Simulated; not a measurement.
# AsH4+ (singlet): correlated methods under varied settings

What do other methods and options give for AsH4+ (singlet) at this geometry, and how long do they take?

Program: an electronic-structure code, Gaussian basis. Level of theory: the settings change from run to run. These are calculated values, not measurements.

11 further runs of the same task are left out: 4 that didn't finish, 7 set aside as unsound or not needed. Runs told in other sessions of the task aren't counted.

## (1) What is computed

The geometry is a PBE0/def2-TZVP stationary point (not a proven minimum). No spin-orbit coupling is included. The filled d shell of As may be among the frozen orbitals whatever the setting's name suggests.

5 atoms, charge 1, spin multiplicity 1.

Atoms are counted from 1 here; the program's logs count them from 0.

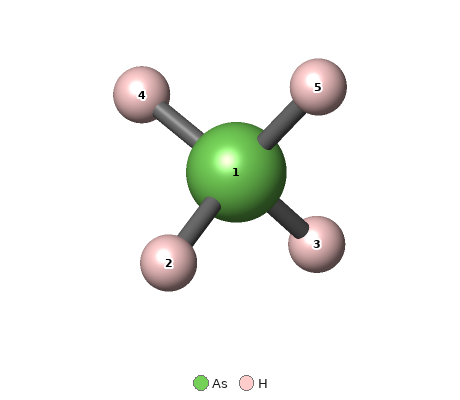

The structure; arsenic green, hydrogen pink; atoms are numbered from 1 in the order of the file.

## (2) CASSCF(4,2)/cc-pVDZ

in.yaml

```yaml
crystal:
  periodic: [false, false, false]
  atoms:
    - {symbol: As, position_ang: [0.000000, 0.000000, 0.000000]}
    - {symbol: H, position_ang: [0.859076, 0.861798, 0.860132]}
    - {symbol: H, position_ang: [-0.862586, -0.857884, 0.860532]}
    - {symbol: H, position_ang: [-0.858082, 0.858870, -0.864044]}
    - {symbol: H, position_ang: [0.861592, -0.862784, -0.856620]}
basis:
  gaussian: {orbitals: cc-pVDZ}
total_charge: 1
correlation: {active_space: {window: {electrons: 4, orbitals: 2}}}
output: {forces: true}
```

Started as:

```console
$ dft run in.yaml --threads 1 --pin off --events-out ev --progress --plain --max-ram 2393MiB
```

What it wrote:

```text
Functional definition: HF
  name "HF"
  cite "Fock, Z. Phys. 61, 126 (1930) doi:10.1007/BF01340294"
  parent pbe
  exchange = exact_x
  correlation = 0
497 factors; integrals over basis functions are off by at most 1.1e-3 eV
mean field evaluation 1: about -60849.6060 eV, gradient 1.1e1 eV
mean field evaluation 2: about -60849.6081 eV, gradient 1.1e1 eV
mean field evaluation 4: about -60850.1854 eV, gradient 8.3e-1 eV
mean field evaluation 8: about -60850.1895 eV, gradient 2.8e-6 eV
mean field -60850.18950504 eV, -2236.2032185705 hartree, gradient 2.8e-6 eV, S^2 0.000000; 0 other end points of the search recorded, 0 dependent functions left out
reference -60850.18950504 eV, -2236.2032185705 hartree; 18, 18 occupied and 29, 29 virtual orbitals, 497 factors
state -60850.18950504 eV, -2236.2032185705 hartree
the calculation of the forces begins
Total energy: -60850.18950504 eV, -2236.2032185705 hartree
Atom 0 at     0.000000     0.000000     0.000000 Å, force    -0.000000     0.000000     0.000000 eV/Å
Atom 1 at     0.859076     0.861798     0.860132 Å, force    -0.109400    -0.109747    -0.109534 eV/Å
Atom 2 at    -0.862586    -0.857884     0.860532 Å, force     0.109847     0.109248    -0.109585 eV/Å
Atom 3 at    -0.858082     0.858870    -0.864044 Å, force     0.109274    -0.109374     0.110032 eV/Å
Atom 4 at     0.861592    -0.862784    -0.856620 Å, force    -0.109721     0.109872     0.109087 eV/Å
Dipole moment:    -0.000000    -0.000000     0.000000 e Å
```

Run time: 0.78 s. Hardware: 1 thread of Arm Neoverse V1, shared host.

From the report: 1 determinant; active occupations 2.00, 2.00. With so small a space the active step adds no correlation: the energy is the mean field's.

## (3) HF/def2-mTZVP

Edit in.yaml of step 2 so:

```diff
@@ -9,5 +9,6 @@
 basis:
-  gaussian: {orbitals: cc-pVDZ}
+  gaussian: {orbitals: def2-mTZVP}
 total_charge: 1
-correlation: {active_space: {window: {electrons: 4, orbitals: 2}}}
-output: {forces: true}
+magnetization: {spin_polarized: false}
+hamiltonian: {xc: hf}
+output: {forces: true, orbitals: {seedname: orbitals}}
```

Same command.

What it wrote (excerpt; [...] marks lines left out):

```text
Functional definition: HF
  name "HF"
  cite "Fock, Z. Phys. 61, 126 (1930) doi:10.1007/BF01340294"
  parent pbe
[...]
521 factors; integrals over basis functions are off by at most 4.2e-4 eV
[...]
mean field -60850.70161923 eV, -2236.2220384198 hartree, gradient 6.4e-6 eV, S^2 0.000000; 0 other end points of the search recorded, 0 dependent functions left out
[...]
reference -60850.70161923 eV, -2236.2220384198 hartree; 18, 18 occupied and 30, 30 virtual orbitals, 521 factors
Total energy: -60850.70161923 eV, -2236.2220384198 hartree
Atom 0 at     0.000000     0.000000     0.000000 Å, force    -0.000000     0.000000     0.000000 eV/Å
Atom 1 at     0.859076     0.861798     0.860132 Å, force    -0.131688    -0.132106    -0.131850 eV/Å
Atom 2 at    -0.862586    -0.857884     0.860532 Å, force     0.132226     0.131506    -0.131911 eV/Å
Atom 3 at    -0.858082     0.858870    -0.864044 Å, force     0.131536    -0.131657     0.132449 eV/Å
Atom 4 at     0.861592    -0.862784    -0.856620 Å, force    -0.132074     0.132257     0.131311 eV/Å
Dipole moment:    -0.000000     0.000000     0.000000 e Å
```

It took 0.45 s on 1 thread of Arm Neoverse V1, shared host.

## (4) MRCISD+Q(10,6)/STO-3G

Edit in.yaml of step 3 so:

```diff
@@ -9,6 +9,6 @@
 basis:
-  gaussian: {orbitals: def2-mTZVP}
+  gaussian: {orbitals: STO-3G}
 total_charge: 1
-magnetization: {spin_polarized: false}
-hamiltonian: {xc: hf}
-output: {forces: true, orbitals: {seedname: orbitals}}
+hamiltonian: {pseudopotentials: {relativity: scalar}}
+correlation: {method: fic_mrcisd_q, electrons: valence, active_space: {window: {electrons: 10, orbitals: 6}}}
+scf: {lower_state_search: off}
```

Same command.

What it wrote (excerpt; [...] marks lines left out):

```text
Functional definition: HF
  name "HF"
  cite "Fock, Z. Phys. 61, 126 (1930) doi:10.1007/BF01340294"
  parent pbe
[...]
231 factors; integrals over basis functions are off by at most 3.8e-5 eV
[...]
mean field -60695.31907545 eV, -2230.5118352577 hartree, gradient 6.7e-7 eV, S^2 0.000000; 0 other end points of the search recorded, 0 dependent functions left out
reference -60695.31907545 eV, -2230.5118352577 hartree; 18, 18 occupied and 4, 4 virtual orbitals, 231 factors
state -60695.74105633 eV, -2230.5273427693 hartree
contracted CI cycle   1: correlation 0.00000000 eV, 0.0000000000 hartree, residual 7.10e0 eV
contracted CI cycle   2: correlation -1.33098236 eV, -0.0489126996 hartree, residual 1.57e0 eV
contracted CI cycle   3: correlation -1.37658534 eV, -0.0505885782 hartree, residual 3.38e-1 eV
contracted CI cycle   4: correlation -1.37845397 eV, -0.0506572492 hartree, residual 9.83e-2 eV
contracted CI cycle   5: correlation -1.37862505 eV, -0.0506635363 hartree, residual 3.06e-2 eV
contracted CI cycle   6: correlation -1.37864350 eV, -0.0506642143 hartree, residual 1.11e-2 eV
contracted CI cycle   7: correlation -1.37864495 eV, -0.0506642676 hartree, residual 3.15e-3 eV
contracted CI cycle   8: correlation -1.37864506 eV, -0.0506642714 hartree, residual 7.91e-4 eV
state -60695.74105633 eV, -2230.5273427693 hartree; corrected -60697.17364906 eV, -2230.5799895811 hartree
WARN: 3 active orbitals are nearly empty or full. The corrections depend on them more than the energy does, and are more stable in an active space without them
Total energy: -60697.17364906 eV, -2230.5799895811 hartree
Relativity: scalar
Checks for a lower state left out: stability, starts, cluster_reference, orbital_swaps, neighbouring_geometries, increment
```

Run time: 0.72 s. Hardware: 1 thread of Arm Neoverse V1, shared host.

From the report: 26 determinants; active occupations 2.00, 2.00, 2.00, 2.00, 1.98, 0.02. The report marks this result as in doubt.

## (5) CCSD/cc-pVDZ

Edit in.yaml of step 4 so:

```diff
@@ -9,6 +9,7 @@
 basis:
-  gaussian: {orbitals: STO-3G}
+  gaussian: {orbitals: cc-pVDZ}
 total_charge: 1
-hamiltonian: {pseudopotentials: {relativity: scalar}}
-correlation: {method: fic_mrcisd_q, electrons: valence, active_space: {window: {electrons: 10, orbitals: 6}}}
-scf: {lower_state_search: off}
+magnetization: {spin_polarized: false}
+hamiltonian: {xc: {name: PBE0}}
+correlation: {method: ccsd, electrons: all}
+output: {forces: true}
```

Same command.

What it wrote (excerpt; [...] marks lines left out):

```text
Functional definition: PBE0
  name "PBE0"
  cite "Adamo & Barone, J. Chem. Phys. 110, 6158 (1999) doi:10.1063/1.478522"
  cite "Perdew, Burke & Ernzerhof, Phys. Rev. Lett. 77, 3865 (1996) doi:10.1103/PhysRevLett.77.3865"
  parent pbe
[...]
497 factors; integrals over basis functions are off by at most 1.1e-3 eV
[...]
mean field -60889.55633930 eV, -2237.6499230457 hartree, gradient 4.7e-6 eV, S^2 0.000000; 0 other end points of the search recorded, 0 dependent functions left out
reference -60849.90229338 eV, -2236.1926637365 hartree; 18, 18 occupied and 29, 29 virtual orbitals, 497 factors
second order -4.33364108 eV of doubles, -0.23952162 eV of singles
cycle   1  -4.90891891 eV  change   -3.4e-1 eV  update   5.2e-2
[...]
cycle   8  -5.12400804 eV  change   -2.1e-6 eV  update   2.5e-6
[...]
Total energy: -60855.02630142 eV, -2236.3809675588 hartree
Atom 0 at     0.000000     0.000000     0.000000 Å, force    -0.000000     0.000000     0.000000 eV/Å
Atom 1 at     0.859076     0.861798     0.860132 Å, force    -0.022058    -0.022127    -0.022084 eV/Å
Atom 2 at    -0.862586    -0.857884     0.860532 Å, force     0.022148     0.022027    -0.022094 eV/Å
Atom 3 at    -0.858082     0.858870    -0.864044 Å, force     0.022032    -0.022052     0.022184 eV/Å
Atom 4 at     0.861592    -0.862784    -0.856620 Å, force    -0.022122     0.022152     0.021994 eV/Å
Dipole moment:    -0.000000    -0.000000     0.000000 e Å
```

It took 4.1 s on 1 thread of Arm Neoverse V1, shared host.

From the report: correlation -5.1240 eV; T1 0.008; largest double amplitude 0.04. The orbitals are Kohn-Sham ones, so correlation energy and T1 don't compare with those on Hartree-Fock orbitals.

## (6) MRCISD+Q(6,5)/6-31G

Edit in.yaml of step 5 so:

```diff
@@ -9,7 +9,4 @@
 basis:
-  gaussian: {orbitals: cc-pVDZ}
+  gaussian: {orbitals: 6-31G}
 total_charge: 1
-magnetization: {spin_polarized: false}
-hamiltonian: {xc: {name: PBE0}}
-correlation: {method: ccsd, electrons: all}
-output: {forces: true}
+correlation: {method: fic_mrcisd_q, electrons: valence, active_space: {window: {electrons: 6, orbitals: 5}}}
```

Launched as before.

What it wrote (excerpt; [...] marks lines left out):

```text
Functional definition: HF
  name "HF"
  cite "Fock, Z. Phys. 61, 126 (1930) doi:10.1007/BF01340294"
  parent pbe
[...]
378 factors; integrals over basis functions are off by at most 3.5e-4 eV
[...]
mean field -60840.63684045 eV, -2235.8521646216 hartree, gradient 9.6e-6 eV, S^2 0.000000; 0 other end points of the search recorded, 0 dependent functions left out
reference -60840.63684045 eV, -2235.8521646216 hartree; 18, 18 occupied and 19, 19 virtual orbitals, 378 factors
state -60841.56305437 eV, -2235.8862023554 hartree
contracted CI cycle   1: correlation 0.00000000 eV, 0.0000000000 hartree, residual 3.63e1 eV
contracted CI cycle   2: correlation -4.90657957 eV, -0.1803134735 hartree, residual 4.10e0 eV
contracted CI cycle   3: correlation -5.05673776 eV, -0.1858316853 hartree, residual 9.66e-1 eV
contracted CI cycle   4: correlation -5.06512875 eV, -0.1861400483 hartree, residual 2.31e-1 eV
contracted CI cycle   5: correlation -5.06562562 eV, -0.1861583080 hartree, residual 5.18e-2 eV
contracted CI cycle   6: correlation -5.06565382 eV, -0.1861593444 hartree, residual 1.70e-2 eV
contracted CI cycle   7: correlation -5.06565642 eV, -0.1861594397 hartree, residual 3.53e-3 eV
contracted CI cycle   8: correlation -5.06565655 eV, -0.1861594446 hartree, residual 9.94e-4 eV
state -60841.56305437 eV, -2235.8862023554 hartree; corrected -60846.84102928 eV, -2236.0801643557 hartree
Total energy: -60846.84102928 eV, -2236.0801643557 hartree
```

Wall time 1.4 s (1 thread of Arm Neoverse V1, shared host).

From the report: 100 determinants; active occupations 2.00, 1.98, 1.97, 0.03, 0.02.

## (7) BCCD(T) on RHF/def2-mTZVP

Edit in.yaml of step 6 so:

```diff
@@ -9,4 +9,7 @@
 basis:
-  gaussian: {orbitals: 6-31G}
+  gaussian: {orbitals: def2-mTZVP}
 total_charge: 1
-correlation: {method: fic_mrcisd_q, electrons: valence, active_space: {window: {electrons: 6, orbitals: 5}}}
+magnetization: {spin_polarized: false}
+hamiltonian: {pseudopotentials: {relativity: none}}
+correlation: {method: bccd_t, electrons: all}
+accuracy: high
```

The command is unchanged.

What it wrote (excerpt; [...] marks lines left out):

```text
Functional definition: HF
  name "HF"
  cite "Fock, Z. Phys. 61, 126 (1930) doi:10.1007/BF01340294"
  parent pbe
[...]
880 factors; integrals over basis functions are off by at most 4.5e-9 eV
[...]
mean field -60850.70170625 eV, -2236.2220416178 hartree, gradient 2.4e-8 eV, S^2 0.000000; 0 other end points of the search recorded, 0 dependent functions left out
reference -60850.70170625 eV, -2236.2220416178 hartree; 18, 18 occupied and 30, 30 virtual orbitals, 880 factors
second order -8.50329450 eV of doubles, -0.00000000 eV of singles
cycle   1  -8.17890773 eV  change    3.2e-1 eV  update   7.1e-2
[...]
cycle  17  -8.61298353 eV  change   -1.3e-9 eV  update   1.3e-9
perturbative correction -0.26487363 eV, -0.0097339265 hartree
Total energy: -60859.57956342 eV, -2236.5482968511 hartree
```

Run time: 2.9 s. Hardware: 1 thread of Arm Neoverse V1, shared host.

From the report: correlation -8.8779 eV; largest double amplitude 0.04.

## (8) CCSDTQ/STO-3G

Edit in.yaml of step 7 so:

```diff
@@ -9,7 +9,8 @@
 basis:
-  gaussian: {orbitals: def2-mTZVP}
+  gaussian: {orbitals: STO-3G}
 total_charge: 1
-magnetization: {spin_polarized: false}
-hamiltonian: {pseudopotentials: {relativity: none}}
-correlation: {method: bccd_t, electrons: all}
+magnetization: {spin_polarized: true, initial_magnetization: 0}
+hamiltonian: {xc: {name: r2SCAN}}
+correlation: {method: ccsdtq, electrons: valence}
 accuracy: high
+scf: {lower_state_search: off}
```

The command is unchanged.

What it wrote (excerpt; [...] marks lines left out):

```text
Functional definition: r2SCAN
  name "r2SCAN"
  cite "Furness, Kaplan, Ning, Perdew & Sun, J. Phys. Chem. Lett. 11, 8208 (2020) doi:10.1021/acs.jpclett.0c02405"
  cite "Furness, Kaplan, Ning, Perdew & Sun, J. Phys. Chem. Lett. 11, 9248 (2020) doi:10.1021/acs.jpclett.0c03077"
  parent r2scan
[...]
293 factors; integrals over basis functions are off by at most 6.8e-9 eV
[...]
mean field -60214.01368783 eV, -2212.8241885033 hartree, gradient 2.4e-8 eV, S^2 0.000000; 0 other end points of the search recorded, 0 dependent functions left out
9 core orbitals not correlated: weight in the atoms' cores, before any rotation towards them, 1.000 or more for the frozen orbitals, at most 0.000 for the correlated occupied ones
reference -60174.88214028 eV, -2211.3861306552 hartree; 9, 9 occupied and 4, 4 virtual orbitals, 293 factors
second order -1.21758965 eV of doubles, -0.14832880 eV of singles
cycle   1  -1.78111672 eV  change   -4.2e-1 eV  update   5.5e-2
[...]
cycle  19  -2.04008765 eV  change  -1.5e-10 eV  update  8.7e-10
Total energy: -60176.92222793 eV, -2211.4611024936 hartree
Checks for a lower state left out: stability, starts, cluster_reference, orbital_swaps, neighbouring_geometries, increment
```

Wall time 86 s (1 thread of Arm Neoverse V1, shared host); peak memory 0.62 GiB.

From the report: ⟨S²⟩ of the determinant 0.000 (pure singlet: 0.00); correlation -2.0401 eV; T1 0.013; largest double amplitude 0.07. The orbitals are Kohn-Sham ones, so correlation energy and T1 don't compare with those on Hartree-Fock orbitals.

## (9) All runs side by side

 † marks a result that the program doubts.

| level | correlated | functions | energy (eV) | time |
| --- | --- | --- | --- | --- |
| CASSCF(4,2)/cc-pVDZ |  | 47 | -60850.1895 | 0.78 s |
| HF/def2-mTZVP |  | 48 | -60850.7016 | 0.45 s |
| MRCISD+Q(10,6)/STO-3G (relativity set) † | valence | 22 | -60697.1736 | 0.72 s |
| CCSD/cc-pVDZ (on PBE0 orbitals) | all | 47 | -60855.0263 | 4.1 s |
| MRCISD+Q(6,5)/6-31G | valence | 37 | -60846.8410 | 1.4 s |
| BCCD(T) on RHF/def2-mTZVP | all | 48 | -60859.5796 | 2.9 s |
| CCSDTQ/STO-3G (on r2SCAN orbitals) | valence | 22 | -60176.9222 | 86 s |

## (10) Outcome

```
quantity                                     value
    runs                                         7
quickest                     HF/def2-mTZVP, 0.45 s
 slowest  CCSDTQ/STO-3G (on r2SCAN orbitals), 86 s
```

What this shows: Total energies in different bases, with other cores or another treatment of relativity can't be set against each other. CCSDTQ/STO-3G (on r2SCAN orbitals) took 190 times as long as HF/def2-mTZVP; the jobs differ in more than the method.
